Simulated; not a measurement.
# Ba₄Al₅ seen along its three axes

Ba₄Al₅ in the hexagonal space group P6₃/mmc, with a = 5.922 Å and c = 17.448 Å. Cell and atoms were relaxed with LDA.

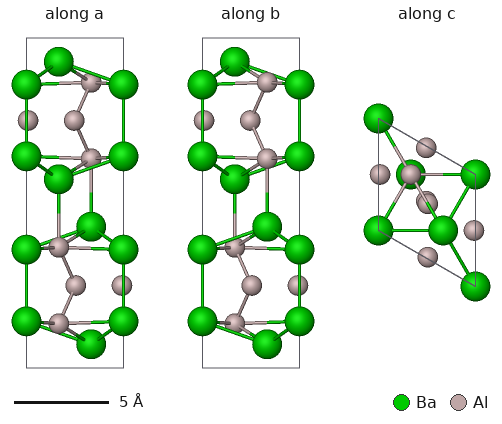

Down c the outline of the cell is a rhombus with angles of 60° and 120°, 5.92 Å on a side. The other two views show the cell's height c = 17.45 Å.

Atoms that lie behind one another merge in such a view: the 30 balls drawn show at 20 places down a, 20 places down b and 12 places down c.

The run says nothing on whether this crystal structure is the stable one.

Run time: 2 min on 1 thread of Intel Xeon Platinum 8488C (Sapphire Rapids), shared host (cell relaxation, LDA, Ba4Al5, 18 atoms, k-mesh 7×7×3, cutoff 420 eV).
